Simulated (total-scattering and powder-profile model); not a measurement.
# In₂Ge₂O₇: the same powder, randomly packed and textured

In₂Ge₂O₇, monoclinic, space group C2/m (No. 12); a = 6.590 Å, b = 8.720 Å, c = 4.910 Å and β = 102.0°. The lines were simulated for Cu Kα₁ radiation, once for crystallites that point in all directions alike and once for a sample with a preferred orientation. Lines that stand closer than their width are drawn as one, and each pattern is scaled to its own strongest.

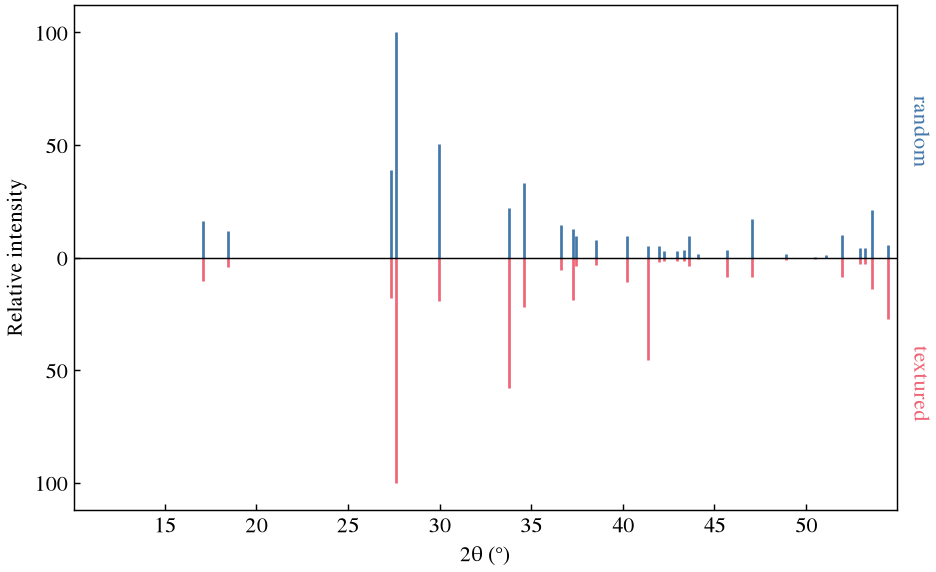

(040) at 41.4° changes most, from 5 % to 45 % of the strongest peak. The texture follows the March–Dollase function with parameter 0.5, under 1: crystallites lie mostly with (010) planes parallel to the sample's surface, as plates do, and reflections of planes near to them gain. Positions don't change, so such a pattern still fits the lattice but not the intensities that the structure alone would give.
